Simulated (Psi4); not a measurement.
# PBE/6-311+G(d,p) run of PF3 (phosphorus trifluoride)

What is the energy change on altering one bond length of PF3 (phosphorus trifluoride) at PBE/6-311+G**? 

The calculation is run with Psi4 1.11.

4 further runs of the same task are left out: 3 that didn't finish, 1 set aside as unsound or not needed.

**What was measured.**

From NIST CCCBDB, for the gas: dipole moment 1.03 D.

The runs below are set against these values where they give the same quantity.

## Step 1: The molecule

The species is PF3 (4 atoms), meant as a singlet with charge 0. SMILES: `FP(F)F`. The coordinates come from a PBE0-D4/def2-TZVP relaxation.

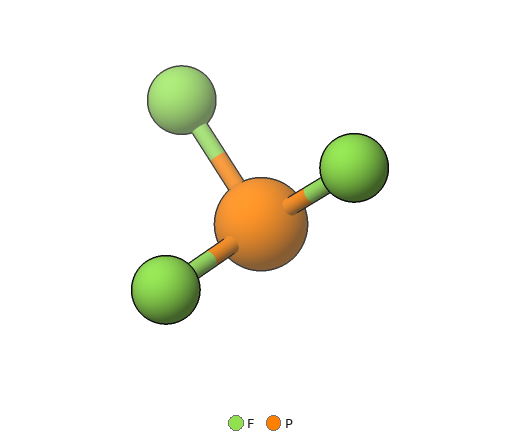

Viewed from a chosen angle; fluorine green, phosphorus orange.

## Step 2: Energy and forces at PBE/6-311+G(d,p)

job.dat reads:

```
memory 1600 mb

molecule {
  F
  P 1 1.571562
  F 2 1.571637 1 97.55244
  F 2 1.571572 1 97.55123 3 -98.70229
  symmetry c1
  no_reorient
  no_com
}

set globals {
  basis                6-311+G**
  puream               true
  e_convergence        1e-09
  d_convergence        1e-08
  scf_type             pk
  dft_radial_points    99
  dft_spherical_points 590
}

e_tot, wfn = gradient('pbe', return_wfn=True)
oeprop(wfn, 'MULLIKEN_CHARGES', 'WIBERG_LOWDIN_INDICES', 'LOWDIN_CHARGES')
```

Started as:

```bash
$ psi4 job.dat job.out -n 1
```

job.out, cut to the lines that bear on the results:

```text
[...]
  Running in c1 symmetry.
[...]
  Nuclear repulsion =  190.762116537227286
[...]
  Multiplicity = 1
[...]
  Nalpha       = 21
  Nbeta        = 21
[...]
    Number of basis functions: 96
[...]
   @RKS iter   1:  -640.51573635126545   -4.76652e-02   7.20141e-03 DIIS/ADIIS
[...]
   @RKS iter  10:  -640.63408061801488   -1.13687e-12   2.23794e-09 DIIS
[...]
    Orbital Energies [Eh]
    ---------------------
    Doubly Occupied:
       1A    -76.451821     2A    -24.300313     3A    -24.300306
       4A    -24.300292     5A     -6.454008     6A     -4.672325
       7A     -4.672325     8A     -4.663769     9A     -1.198082
      10A     -1.144664    11A     -1.144643    12A     -0.624372
      13A     -0.517530    14A     -0.517523    15A     -0.481701
      16A     -0.441446    17A     -0.441438    18A     -0.402552
      19A     -0.402541    20A     -0.388468    21A     -0.295569
[...]
  @RKS Final Energy:  -640.63408061801488
   => Energetics <=
    Nuclear Repulsion Energy =            190.7621165372272856
    One-Electron Energy =               -1268.5744649320895405
    Two-Electron Energy =                 491.4714907935859856
    DFT Exchange-Correlation Energy =     -54.2932230167385654
    Empirical Dispersion Energy =           0.0000000000000000
    VV10 Nonlocal Energy =                  0.0000000000000000
    Total Energy =                       -640.6340806180148775
[...]
 Multipole Moments:
 ------------------------------------------------------------------------------------
     Multipole            Electronic (a.u.)      Nuclear  (a.u.)        Total (a.u.)
 ------------------------------------------------------------------------------------
 L = 1.  Multiply by 2.5417464519 to convert [e a0] to [Debye]
 Dipole X            :          0.1010621            0.2055119            0.3065740
 Dipole Y            :          0.0869098            0.1764572            0.2633670
 Dipole Z            :          0.0759748            0.1545964            0.2305713
 Magnitude           :                                                    0.4653095
[...]
  -Total Gradient:
     Atom            X                  Y                   Z
    ------   -----------------  -----------------  -----------------
       1       -0.001161575879    -0.001030733363     0.033843775986
       2       -0.030528220173    -0.026170682587    -0.022976729459
       3       -0.001198692919     0.033379322430    -0.005424474135
       4        0.032937278995    -0.006239294328    -0.005462550440
[...]
  Mulliken Charges: (a.u.)
   Center  Symbol    Alpha    Beta     Spin     Total
       1     F     4.59013  4.59013  0.00000 -0.18025
       2     P     7.22959  7.22959  0.00000  0.54082
       3     F     4.59016  4.59016  0.00000 -0.18031
       4     F     4.59013  4.59013  0.00000 -0.18026
   Total alpha = 21.00000, Total beta = 21.00000, Total charge = -0.00000
  Lowdin Charges: (a.u.)
   Center  Symbol    Alpha    Beta     Spin     Total
       1     F     4.70014  4.70014  0.00000 -0.40028
       2     P     6.89955  6.89955  0.00000  1.20089
[...]
```

Run time: 20 s. Hardware: 1 thread of Intel Xeon Platinum 8259CL at 2.50GHz (Skylake/Cascade Lake), shared host; peak memory 0.86 GiB.

## Step 3: The distorted shape: a single-point energy at PBE/6-311+G(d,p)

job.in reads:

```
memory 1600 MB

molecule mol {
  0 1
  F      0.423128    -1.028519     1.435680
  P     -0.708772    -0.050719     0.953480
  F     -1.473172    -1.061819     0.024280
  F      0.525000     1.045200    -0.730000
  units angstrom
  symmetry c1
  no_reorient
  no_com
}

set reference rks
set puream true
set e_convergence 1e-09
set d_convergence 1e-08
set scf_type pk
set dft_radial_points 99
set dft_spherical_points 590

energy('pbe/6-311+G**')
```

Started as:

```bash
$ psi4 -n 1 job.in job.out
```

job.out, cut to the lines that bear on the results:

```text
[...]
  Running in c1 symmetry.
[...]
  Nuclear repulsion =  167.921158378074722
[...]
  Multiplicity = 1
[...]
  Nalpha       = 21
  Nbeta        = 21
[...]
    Number of basis functions: 96
[...]
   @RKS iter   1:  -640.32534458661110   -2.38652e-01   8.57898e-03 DIIS/ADIIS
[...]
   @RKS iter  14:  -640.55700361435288   -7.95808e-12   5.99250e-09 DIIS
[...]
    Orbital Energies [Eh]
    ---------------------
    Doubly Occupied:
       1A    -76.501917     2A    -24.349706     3A    -24.349684
       4A    -24.186122     5A     -6.500712     6A     -4.719579
       7A     -4.717531     8A     -4.713100     9A     -1.224461
      10A     -1.187682    11A     -0.965679    12A     -0.654720
      13A     -0.549352    14A     -0.507809    15A     -0.503196
      16A     -0.458196    17A     -0.439800    18A     -0.401215
      19A     -0.310090    20A     -0.277090    21A     -0.276104
[...]
  @RKS Final Energy:  -640.55700361435288
   => Energetics <=
    Nuclear Repulsion Energy =            167.9211583780747219
    One-Electron Energy =               -1222.9073470872772305
    Two-Electron Energy =                 468.5293234539178684
    DFT Exchange-Correlation Energy =     -54.1001383590682678
    Empirical Dispersion Energy =           0.0000000000000000
    VV10 Nonlocal Energy =                  0.0000000000000000
    Total Energy =                       -640.5570036143528796
[...]
 Multipole Moments:
 ------------------------------------------------------------------------------------
     Multipole            Electronic (a.u.)      Nuclear  (a.u.)        Total (a.u.)
 ------------------------------------------------------------------------------------
 L = 1.  Multiply by 2.5417464519 to convert [e a0] to [Debye]
 Dipole X            :         27.9782067          -29.0204788           -1.0422720
 Dipole Y            :         18.6731821          -19.2128965           -0.5397145
 Dipole Z            :        -38.0287638           39.4420613            1.4132975
 Magnitude           :                                                    1.8371262
[...]
```

It took 16 s on 1 thread of Intel Xeon Platinum 8259CL at 2.50GHz (Skylake/Cascade Lake), shared host; peak memory 0.83 GiB.

## Step 4: Results

At PBE/6-311+G**:

| quantity | value |
| --- | --- |
| first shape: total energy | -640.63408 Eh |
| first shape: dipole moment | 1.18 D |
| first shape: HOMO energy | -8.04 eV |
| first shape: LUMO energy | -1.47 eV |
| first shape: HOMO–LUMO gap | 6.57 eV |
| first shape: largest force on an atom | 2.381 eV/Å |
| distorted shape: total energy | -640.55700 Eh |
| distorted shape: dipole moment | 4.67 D |
| distorted shape: HOMO energy | -7.51 eV |
| distorted shape: LUMO energy | -4.88 eV |
| distorted shape: HOMO–LUMO gap | 2.63 eV |
| energy change with the P2–F4 bond stretched from 1.572 to 2.357 Å | 2.097 eV |

What this shows: With the P2–F4 bond stretched from 1.572 to 2.357 Å the energy rises by 2.10 eV (48 kcal/mol). The first shape isn't relaxed at this level, so the change isn't measured from a minimum. A restricted reference can't describe the breaking bond well at this length. The largest force (first shape) is 2.38 eV/Å: the shape isn't a stationary point for this species at this level. Mulliken charges (first shape) run from -0.18 on F3 to +0.54 on P2; in a basis this large or diffuse they mean little. Experiment gives 1.03 D for the dipole moment (NIST CCCBDB), so the computed value is 0.15 D (15 %) too high.
